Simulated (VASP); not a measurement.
# Which magnetic order does Al2CoO4 take?

Is Al2CoO4 a ferromagnet or an antiferromagnet at this level? The start is a computed cell from the Materials Project.

Program: VASP 6.6.1. Level of theory: PBE, DFT+U (Co d 3.5 eV), spin-polarised, from parallel moments; plane waves and PAW (Al, Co, O), in the first sound run; inputs show where later runs differ. Results are calculated unless marked as measured.

## Step 1: Set-up

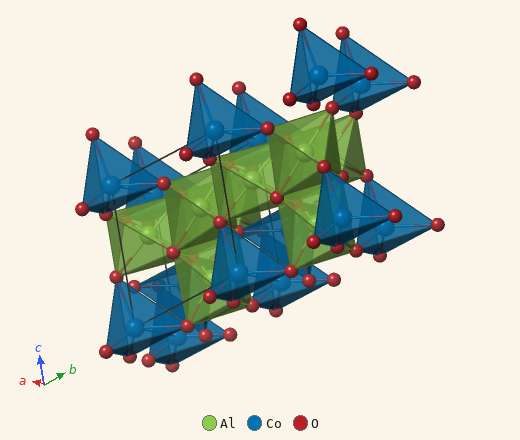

The cell as given, slightly off an axis (aluminium green, cobalt blue, oxygen red). 1×2×1 cells are drawn. Some periodic images of atoms are drawn too.

Structure file:

```cif
data_structure
_symmetry_space_group_name_H-M 'P 1'
_symmetry_Int_Tables_number 1
_cell_length_a 5.7137
_cell_length_b 5.7137
_cell_length_c 5.7137
_cell_angle_alpha 60.000
_cell_angle_beta 60.000
_cell_angle_gamma 60.000
_cell_volume 131.90
loop_
_atom_site_label
_atom_site_type_symbol
_atom_site_fract_x
_atom_site_fract_y
_atom_site_fract_z
_atom_site_occupancy
Al1 Al 0.62500 0.12500 0.62500 1
Al2 Al 0.12500 0.62500 0.62500 1
Al3 Al 0.62500 0.62500 0.12500 1
Al4 Al 0.62500 0.62500 0.62500 1
Co5 Co 0.00000 0.00000 0.00000 1
Co6 Co 0.25000 0.25000 0.25000 1
O7 O 0.38947 0.83158 0.38947 1
O8 O 0.86053 0.86053 0.86053 1
O9 O 0.38947 0.38947 0.83158 1
O10 O 0.83158 0.38947 0.38947 1
O11 O 0.41842 0.86053 0.86053 1
O12 O 0.86053 0.86053 0.41842 1
O13 O 0.38947 0.38947 0.38947 1
O14 O 0.86053 0.41842 0.86053 1
```

## Step 2: Magnetic order, start order ferro

Each run starts from other signs of the moments at the same geometry and cutoff; gentle mixing helps it keep them. Any wave vector in a name is a fraction of the reciprocal vectors of the first cell as typed.

INCAR

```
SYSTEM = Al2CoO4
PREC = Normal
ENCUT = 480
EDIFF = 1E-06
NELM = 150
ISMEAR = -1
SIGMA = 0.02
LREAL = .FALSE.
ALGO = Normal
GGA = PE
NBANDS = 51
ISPIN = 2
MAGMOM = 0 0 0 0 3 3 0 0 0 0 0 0 0 0
LDAU = .TRUE.
LDAUTYPE = 2
LDAUL = -1 2 -1
LDAUU = 0 3.5 0
LDAUJ = 0 0 0
LDAUPRINT = 1
LASPH = .TRUE.
LMAXMIX = 4
LORBIT = 11
LWAVE = .FALSE.
LCHARG = .TRUE.
KPAR = 4
AMIX = 0.2
BMIX = 1E-04
AMIX_MAG = 0.8
BMIX_MAG = 1E-04
```

POSCAR

```
Al2CoO4
1.0
    0.0000000000      4.0402036295      4.0402036295
    4.0402036295      0.0000000000      4.0402036295
    4.0402036295      4.0402036295      0.0000000000
Al Co O
4 2 8
Direct
    0.6250000000      0.1250000000      0.6250000000
    0.1250000000      0.6250000000      0.6250000000
    0.6250000000      0.6250000000      0.1250000000
    0.6250000000      0.6250000000      0.6250000000
    0.0000000000      0.0000000000      0.0000000000
    0.2500000000      0.2500000000      0.2500000000
    0.3894718400      0.8315844900      0.3894718400
    0.8605281600      0.8605281600      0.8605281600
    0.3894718400      0.3894718400      0.8315844900
    0.8315844900      0.3894718400      0.3894718400
    0.4184155100      0.8605281600      0.8605281600
    0.8605281600      0.8605281600      0.4184155100
    0.3894718400      0.3894718400      0.3894718400
    0.8605281600      0.4184155100      0.8605281600
```

KPOINTS

```
Automatic mesh
0
Gamma
6 6 6
0 0 0
```

PAW data sets: Al, Co and O (PBE family, release 64).

Command:

```sh
> mpirun -np 4 vasp_std
```

Output:

```text
[banner, memory and clock lines left out]
running    4 mpi-ranks, on    1 nodes
 distrk:  each k-point on    1 cores,    4 groups
 distr:  one band on    1 cores,    1 groups

 POSCAR found type information on POSCAR AlCoO
 POSCAR found :  3 types and      14 ions
 LDA part: xc-table for (Slater+PW92), standard interpolation
 POSCAR, INCAR and KPOINTS ok, starting setup
 FFT: planning ... GRIDC
 FFT: planning ... GRID_SOFT
 FFT: planning ... GRID
 WAVECAR not read
 entering main loop
       N       E                     dE             d eps       ncg     rms          rms(c)
DAV:   1     0.797848007231E+03    0.79785E+03   -0.34719E+04  3264   0.149E+03
DAV:   2    -0.529520340300E+01   -0.80314E+03   -0.73668E+03  3658   0.407E+02
DAV:   3    -0.108297618787E+03   -0.10300E+03   -0.10122E+03  3677   0.166E+02
DAV:   4    -0.112176325427E+03   -0.38787E+01   -0.38212E+01  4048   0.346E+01
DAV:   5    -0.112330072869E+03   -0.15375E+00   -0.15320E+00  4277   0.660E+00    0.308E+01
DAV:   6    -0.974243371753E+02    0.14906E+02   -0.54375E+01  4973   0.528E+01    0.254E+01
DAV:   7    -0.991802095374E+02   -0.17559E+01   -0.10700E+01  4392   0.193E+01    0.178E+01
DAV:   8    -0.994330594368E+02   -0.25285E+00   -0.22501E+00  4233   0.967E+00    0.105E+01
DAV:   9    -0.997850869049E+02   -0.35203E+00   -0.37356E-01  4380   0.501E+00    0.352E+00
DAV:  10    -0.998149129655E+02   -0.29826E-01   -0.67825E-02  3858   0.168E+00    0.188E+00
DAV:  11    -0.998298473720E+02   -0.14934E-01   -0.90356E-02  4130   0.182E+00    0.340E-01
DAV:  12    -0.998305155108E+02   -0.66814E-03   -0.92564E-03  4734   0.859E-01    0.193E-01
DAV:  13    -0.998313426739E+02   -0.82716E-03   -0.14498E-03  4196   0.338E-01    0.121E-01
DAV:  14    -0.998314138388E+02   -0.71165E-04   -0.20950E-04  4580   0.122E-01    0.555E-02
DAV:  15    -0.998314457677E+02   -0.31929E-04   -0.80201E-05  4641   0.837E-02    0.165E-02
DAV:  16    -0.998314464616E+02   -0.69389E-06   -0.14876E-05  4188   0.332E-02    0.110E-02
DAV:  17    -0.998314478877E+02   -0.14261E-05   -0.24253E-06  3019   0.175E-02    0.315E-03
DAV:  18    -0.998314479250E+02   -0.37298E-07   -0.11671E-06  2132   0.806E-03
   1 F= -.99831448E+02 E0= -.99831448E+02  d E =-.102059E-11  mag=     6.0000
```

Run time: 59 s. Hardware: 4 MPI ranks of AMD EPYC 7R43, shared host; peak memory 1.1 GiB; 3.9 min of CPU time.

The logs omit lines about the potential files and the build; timing stands in the text.

Parts of OUTCAR (step 2):

```text
ion  position               nearest neighbor table
   1  0.625  0.125  0.625-   8 1.91  13 1.91  12 1.91   9 1.91  10 1.91  11 1.91   4 2.86   3 2.86
                             2 2.86   3 2.86   4 2.86   2 2.86
   2  0.125  0.625  0.625-   8 1.91  13 1.91  12 1.91   9 1.91   7 1.91  14 1.91   4 2.86   3 2.86
                             1 2.86   1 2.86   3 2.86   4 2.86
   3  0.625  0.625  0.125-   8 1.91  13 1.91  10 1.91  11 1.91   7 1.91  14 1.91   4 2.86   1 2.86
                             2 2.86   4 2.86   1 2.86   2 2.86
   4  0.625  0.625  0.625-   7 1.91   9 1.91  10 1.91  11 1.91  12 1.91  14 1.91   1 2.86   2 2.86
                             3 2.86   3 2.86   1 2.86   2 2.86
   5  0.000  0.000  0.000-  11 1.95  12 1.95  14 1.95   8 1.95
   6  0.250  0.250  0.250-   7 1.95   9 1.95  10 1.95  13 1.95
   7  0.389  0.832  0.389-   4 1.91   3 1.91   2 1.91   6 1.95
   8  0.861  0.861  0.861-   1 1.91   2 1.91   3 1.91   5 1.95
   9  0.389  0.389  0.832-   4 1.91   2 1.91   1 1.91   6 1.95
  10  0.832  0.389  0.389-   4 1.91   3 1.91   1 1.91   6 1.95
  11  0.418  0.861  0.861-   4 1.91   3 1.91   1 1.91   5 1.95
  12  0.861  0.861  0.418-   4 1.91   2 1.91   1 1.91   5 1.95
  13  0.389  0.389  0.389-   1 1.91   2 1.91   3 1.91   6 1.95
  14  0.861  0.418  0.861-   4 1.91   3 1.91   2 1.91   5 1.95

  LATTYP: Found a face centered cubic cell.
 ALAT       =     8.0804072590

 Subroutine GETGRP returns: Found 48 space group operations
 (whereof 24 operations were pure point group operations)

The static configuration has the point symmetry T_d .
 The point group associated with its full space group is O_h .

 Found     16 irreducible k-points:

   k-points           NKPTS =     16   k-points in BZ     NKDIM =     16   number of bands    NBANDS=     51

   dimension x,y,z NGX =    32 NGY =   32 NGZ =   32
   dimension x,y,z NGXF=    64 NGYF=   64 NGZF=   64

   ENCUT  =  480.0 eV  35.28 Ry    5.94 a.u.  10.21 10.21 10.21*2*pi/ulx,y,z

   NELECT =      78.0000    total number of electrons

 k-points in reciprocal lattice and weights: Automatic mesh
   0.00000000  0.00000000  0.00000000       0.005
   0.16666667  0.00000000  0.00000000       0.037
   0.33333333  0.00000000  0.00000000       0.037
   0.50000000  0.00000000  0.00000000       0.019
   0.16666667  0.16666667  0.00000000       0.028
   0.33333333  0.16666667  0.00000000       0.111
   0.50000000  0.16666667  0.00000000       0.111
  -0.33333333  0.16666667  0.00000000       0.111
  -0.16666667  0.16666667  0.00000000       0.056
[...]
-0.33333333  0.33333333  0.16666667       0.111
  -0.33333333  0.50000000  0.16666667       0.056

atom =   5  type =  2  l = 2

 onsite density matrix

spin component  1

  0.9916  0.0000 -0.0000 -0.0000  0.0000
  0.0000  0.9916 -0.0000  0.0000  0.0000
 -0.0000 -0.0000  0.9705  0.0000  0.0000
 -0.0000  0.0000  0.0000  0.9916 -0.0000
  0.0000  0.0000  0.0000 -0.0000  0.9705

spin component  2

  0.1145 -0.0000  0.0000  0.0000  0.0000
 -0.0000  0.1145  0.0000 -0.0000  0.0000
  0.0000  0.0000  0.9652  0.0000  0.0000
  0.0000 -0.0000  0.0000  0.1145  0.0000
  0.0000  0.0000  0.0000  0.0000  0.9652

 occupancies and eigenvectors

  o =  0.1145  v =  0.0000  0.0000  0.0000  0.0000  0.0000  1.0000  0.0000  0.0000  0.0000  0.0000      0.0000  0.0000  0.0000  0.0000  0.0000  0.0000  0.0000  0.0000  0.0000  0.0000
  o =  0.1145  v =  0.0000  0.0000  0.0000  0.0000  0.0000  0.0000  0.0470  0.0000 -0.9989 -0.0000      0.0000  0.0000  0.0000  0.0000  0.0000  0.0000  0.0000  0.0000  0.0000  0.0000
  o =  0.1145  v =  0.0000  0.0000  0.0000  0.0000  0.0000  0.0000 -0.9989  0.0000 -0.0470 -0.0000      0.0000  0.0000  0.0000  0.0000  0.0000  0.0000  0.0000  0.0000  0.0000  0.0000
  o =  0.9652  v =  0.0000  0.0000  0.0000  0.0000  0.0000  0.0000 -0.0000 -0.9933 -0.0000  0.1155      0.0000  0.0000  0.0000  0.0000  0.0000  0.0000  0.0000  0.0000  0.0000  0.0000
  o =  0.9652  v =  0.0000  0.0000  0.0000  0.0000  0.0000  0.0000 -0.0000  0.1155 -0.0000  0.9933      0.0000  0.0000  0.0000  0.0000  0.0000  0.0000  0.0000  0.0000  0.0000  0.0000
  o =  0.9705  v =  0.0000  0.0000 -0.9989  0.0000  0.0473  0.0000  0.0000  0.0000  0.0000  0.0000      0.0000  0.0000  0.0000  0.0000  0.0000  0.0000  0.0000  0.0000  0.0000  0.0000
  o =  0.9705  v =  0.0000 -0.0000  0.0473 -0.0000  0.9989  0.0000  0.0000  0.0000  0.0000  0.0000      0.0000  0.0000  0.0000  0.0000  0.0000  0.0000  0.0000  0.0000  0.0000  0.0000
  o =  0.9916  v =  1.0000  0.0000  0.0000  0.0000  0.0000  0.0000  0.0000  0.0000  0.0000  0.0000      0.0000  0.0000  0.0000  0.0000  0.0000  0.0000  0.0000  0.0000  0.0000  0.0000
  o =  0.9916  v =  0.0000 -0.5387 -0.0000  0.8425 -0.0000  0.0000  0.0000  0.0000  0.0000  0.0000      0.0000  0.0000  0.0000  0.0000  0.0000  0.0000  0.0000  0.0000  0.0000  0.0000
  o =  0.9916  v =  0.0000  0.8425  0.0000  0.5387  0.0000  0.0000  0.0000  0.0000  0.0000  0.0000      0.0000  0.0000  0.0000  0.0000  0.0000  0.0000  0.0000  0.0000  0.0000  0.0000

atom =   6  type =  2  l = 2

 onsite density matrix

spin component  1

  0.9916  0.0000 -0.0000  0.0000  0.0000
  0.0000  0.9916  0.0000  0.0000  0.0000
 -0.0000  0.0000  0.9705 -0.0000 -0.0000
  0.0000  0.0000 -0.0000  0.9916 -0.0000
  0.0000  0.0000 -0.0000 -0.0000  0.9705

spin component  2

  0.1145  0.0000 -0.0000 -0.0000 -0.0000
  0.0000  0.1145 -0.0000 -0.0000  0.0000
 -0.0000 -0.0000  0.9652  0.0000  0.0000
 -0.0000 -0.0000  0.0000  0.1145  0.0000
 -0.0000  0.0000  0.0000  0.0000  0.9652

 occupancies and eigenvectors

  o =  0.1145  v =  0.0000  0.0000  0.0000  0.0000  0.0000  1.0000  0.0000  0.0000  0.0000  0.0000      0.0000  0.0000  0.0000  0.0000  0.0000  0.0000  0.0000  0.0000  0.0000  0.0000
  o =  0.1145  v =  0.0000  0.0000  0.0000  0.0000  0.0000  0.0000  0.0541 -0.0000  0.9985 -0.0000      0.0000  0.0000  0.0000  0.0000  0.0000  0.0000  0.0000  0.0000  0.0000  0.0000
  o =  0.1145  v =  0.0000  0.0000  0.0000  0.0000  0.0000  0.0000 -0.9985 -0.0000  0.0541 -0.0000      0.0000  0.0000  0.0000  0.0000  0.0000  0.0000  0.0000  0.0000  0.0000  0.0000
  o =  0.9652  v =  0.0000  0.0000  0.0000  0.0000  0.0000  0.0000  0.0000 -0.6780  0.0000  0.7351      0.0000  0.0000  0.0000  0.0000  0.0000  0.0000  0.0000  0.0000  0.0000  0.0000
  o =  0.9652  v =  0.0000  0.0000  0.0000  0.0000  0.0000  0.0000 -0.0000 -0.7351 -0.0000 -0.6780      0.0000  0.0000  0.0000  0.0000  0.0000  0.0000  0.0000  0.0000  0.0000  0.0000
  o =  0.9705  v =  0.0000  0.0000  0.9256 -0.0000  0.3786  0.0000  0.0000  0.0000  0.0000  0.0000      0.0000  0.0000  0.0000  0.0000  0.0000  0.0000  0.0000  0.0000  0.0000  0.0000
  o =  0.9705  v =  0.0000 -0.0000  0.3786 -0.0000 -0.9256  0.0000  0.0000  0.0000  0.0000  0.0000      0.0000  0.0000  0.0000  0.0000  0.0000  0.0000  0.0000  0.0000  0.0000  0.0000
  o =  0.9916  v =  0.0000 -0.9989  0.0000 -0.0463  0.0000  0.0000  0.0000  0.0000  0.0000  0.0000      0.0000  0.0000  0.0000  0.0000  0.0000  0.0000  0.0000  0.0000  0.0000  0.0000
  o =  0.9916  v =  0.0000 -0.0463  0.0000  0.9989 -0.0000  0.0000  0.0000  0.0000  0.0000  0.0000      0.0000  0.0000  0.0000  0.0000  0.0000  0.0000  0.0000  0.0000  0.0000  0.0000
  o =  0.9916  v =  1.0000  0.0000  0.0000  0.0000  0.0000  0.0000  0.0000  0.0000  0.0000  0.0000      0.0000  0.0000  0.0000  0.0000  0.0000  0.0000  0.0000  0.0000  0.0000  0.0000

 average (electrostatic) potential at core
       1 -72.2344       2 -72.2344       3 -72.2344       4 -72.2344       5 -81.3797
       6 -81.3797       7 -67.9867       8 -67.9867       9 -67.9867      10 -67.9867
      11 -67.9867      12 -67.9867      13 -67.9867      14 -67.9867

 E-fermi :   6.6023

 spin component 1
 k-point     1 :       0.0000    0.0000    0.0000
  band No.  band energies     occupation
    ...
     38       5.5297      1.00000
     39       5.5297      1.00000
     40       5.9837      1.00000
     41       5.9837      1.00000
     42       5.9838      1.00000
     43       9.9956      0.00000
     44      13.7461      0.00000
     45      13.7461      0.00000
     46      13.7461      0.00000
     47      14.1023      0.00000
    ...

 k-point     2 :       0.1667    0.0000    0.0000
  band No.  band energies     occupation
    ...
     38       5.5188      1.00000
     39       5.5263      1.00000
     40       5.5264      1.00000
     41       5.9397      1.00000
     42       5.9398      1.00000
     43      10.4526      0.00000
     44      13.5084      0.00000
     45      13.9346      0.00000
     46      13.9346      0.00000
     47      14.1771      0.00000
    ...

 k-point     3 :       0.3333    0.0000    0.0000
  band No.  band energies     occupation
    ...
     38       4.8962      1.00000
     39       5.5367      1.00000
     40       5.5368      1.00000
     41       5.8058      1.00000
     42       5.8059      1.00000
     43      11.4144      0.00000
     44      13.0871      0.00000
     45      14.2862      0.00000
     46      14.4365      0.00000
     47      14.4365      0.00000
    ...

 k-point     4 :       0.5000    0.0000    0.0000
  band No.  band energies     occupation
    ...
     38       4.9333      1.00000
     39       5.6340      1.00000
     40       5.6341      1.00000
     41       5.6379      1.00000
     42       5.6380      1.00000
     43      12.2400      0.00000
     44      12.5373      0.00000
     45      14.3489      0.00000
     46      14.7708      0.00000
     47      14.7708      0.00000
    ...

 k-point     5 :       0.1667    0.1667    0.0000
  band No.  band energies     occupation
    ...
     38       5.5389      1.00000
     39       5.5389      1.00000
     40       5.5873      1.00000
     41       5.8273      1.00000
     42       5.8273      1.00000
     43      10.5986      0.00000
     44      13.7034      0.00000
     45      13.9001      0.00000
     46      13.9001      0.00000
     47      14.1661      0.00000
    ...

 k-point     6 :       0.3333    0.1667    0.0000
  band No.  band energies     occupation
    ...
     38       5.0572      1.00000
     39       5.4481      1.00000
     40       5.5563      1.00000
     41       5.6672      1.00000
     42       5.7688      1.00000
     43      11.3725      0.00000
     44      13.4641      0.00000
     45      14.0625      0.00000
     46      14.2870      0.00000
     47      14.6442      0.00000
    ...

  Total        6.1877951      6.1877951      6.1877951     -0.0000000     -0.0000000      0.0000000
  in kB       75.1634570     75.1634570     75.1634570     -0.0000000     -0.0000000      0.0000000
  external PRESSURE =      75.1634570 kB  Pullay stress =       0.0000000 kB

  energy-cutoff  :      480.00
  volume of cell :      131.90
      direct lattice vectors                 reciprocal lattice vectors
     0.000000000  4.040203629  4.040203629    -0.123756139  0.123756139  0.123756139
     4.040203629  0.000000000  4.040203629     0.123756139 -0.123756139  0.123756139
     4.040203629  4.040203629  0.000000000     0.123756139  0.123756139 -0.123756139

 POSITION                                       TOTAL-FORCE (eV/Angst)
 -----------------------------------------------------------------------------------
      3.03015      5.05025      3.03015        -0.000000     -0.000000     -0.000000
      5.05025      3.03015      3.03015        -0.000000     -0.000000     -0.000000
      3.03015      3.03015      5.05025        -0.000000     -0.000000     -0.000000
      5.05025      5.05025      5.05025        -0.000000     -0.000000     -0.000000
      0.00000      0.00000      0.00000        -0.000000     -0.000000     -0.000000
      2.02010      2.02010      2.02010        -0.000000     -0.000000     -0.000000
      4.93332      3.14709      4.93332         0.114112     -0.114112      0.114112
      6.95342      6.95342      6.95342         0.114112      0.114112      0.114112
      4.93332      4.93332      3.14709         0.114112      0.114112     -0.114112
      3.14709      4.93332      4.93332        -0.114112      0.114112      0.114112
      6.95342      5.16719      5.16719         0.114112     -0.114112     -0.114112
      5.16719      5.16719      6.95342        -0.114112     -0.114112      0.114112
      3.14709      3.14709      3.14709        -0.114112     -0.114112     -0.114112
      5.16719      6.95342      5.16719        -0.114112      0.114112     -0.114112
 -----------------------------------------------------------------------------------
    total drift:                                0.000000      0.000000      0.000000

  FREE ENERGIE OF THE ION-ELECTRON SYSTEM (eV)
  ---------------------------------------------------
  free  energy   TOTEN  =       -99.8314479250 eV

  energy  without entropy=      -99.8314479250  energy(sigma->0) =      -99.83144793

 total charge
# of ion       s       p       d       tot
------------------------------------------
    1        0.313   0.403   0.000   0.716
    2        0.313   0.403   0.000   0.716
    3        0.313   0.403   0.000   0.716
    4        0.313   0.403   0.000   0.716
    5        0.354   0.449   7.163   7.967
    6        0.354   0.449   7.163   7.967
    7        1.552   3.608   0.000   5.161
    8        1.552   3.608   0.000   5.161
    9        1.552   3.608   0.000   5.161
   10        1.552   3.608   0.000   5.161
   11        1.552   3.608   0.000   5.161
   12        1.552   3.608   0.000   5.161
   13        1.552   3.608   0.000   5.161
   14        1.552   3.608   0.000   5.161
--------------------------------------------------
tot         14.380  31.376  14.327  60.083

 magnetization (x)
# of ion       s       p       d       tot
------------------------------------------
    1        0.001   0.002   0.000   0.004
    2        0.001   0.002   0.000   0.004
    3        0.001   0.002   0.000   0.004
    4        0.001   0.002   0.000   0.004
    5        0.016   0.050   2.640   2.705
    6        0.016   0.050   2.640   2.705
    7        0.003   0.040   0.000   0.043
    8        0.003   0.040   0.000   0.043
    9        0.003   0.040   0.000   0.043
   10        0.003   0.040   0.000   0.043
   11        0.003   0.040   0.000   0.043
   12        0.003   0.040   0.000   0.043
   13        0.003   0.040   0.000   0.043
   14        0.003   0.040   0.000   0.043
--------------------------------------------------
tot          0.064   0.427   5.279   5.771

[... 6 further parts left out ...]
```

The magnetic state follows from one typed start and may not be the lowest. The gap is read on the k-mesh alone, so it is an upper bound where the band edges lie off the mesh.

Numbers from this step:

```
electronic cycles                                 : 18
electrons                                         : 78
free energy (TOTEN)                               : -99.8314 eV
Fermi energy                                      : 6.602 eV
moment of the cell, from the last line of the log : 6 μB
metallic                                          : no
gap on the k-mesh                                 : 3.341 eV
least direct gap on the k-mesh                    : 3.445 eV
```

Spin moment in the PAW sphere by atom:

```
atom  spin moment in the PAW sphere (μB)
 Al1                                0.00
 Al2                                0.00
 Al3                                0.00
 Al4                                0.00
 Co5                                2.71
 Co6                                2.71
  O7                                0.04
  O8                                0.04
  O9                                0.04
 O10                                0.04
 O11                                0.04
 O12                                0.04
 O13                                0.04
 O14                                0.04
```

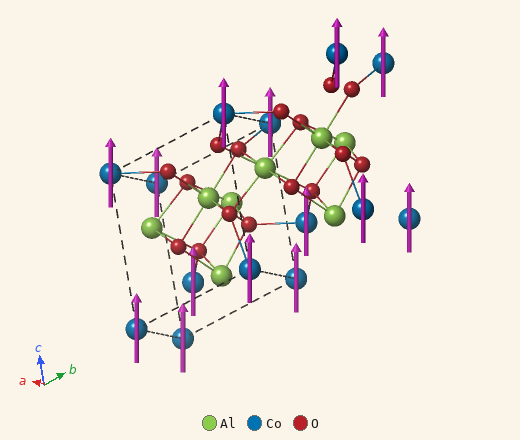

Spin moment in the PAW sphere as arrows, the longest 2.71 μB. Up and down stand for the sign. Arrows give size and sign along the axis of quantisation, drawn up and down the page. Bonds to atoms that aren't drawn are left out. 1×2×1 cells are drawn. Some periodic images of atoms are drawn too.

(Part 1 of 2 ends here.)

[Lines on the potential files, build, host, timing and source positions are cut from VASP's logs without a mark.]

[Logs are printed without paths, hosts, clocks, repeated set-up lines and the standing remarks that a program may print on its own settings, such as how far it seeks lower states.]

[Hosts, paths, dates, database ids (printed as entryN), source tags and the programs' standing remarks are cut or masked in the printed files.]

[Runs that stopped without an error message from VASP are left out.]

[In band tables of VASP the shares of atoms and orbitals are scaled to a sum of 1 inside the atoms' spheres.]
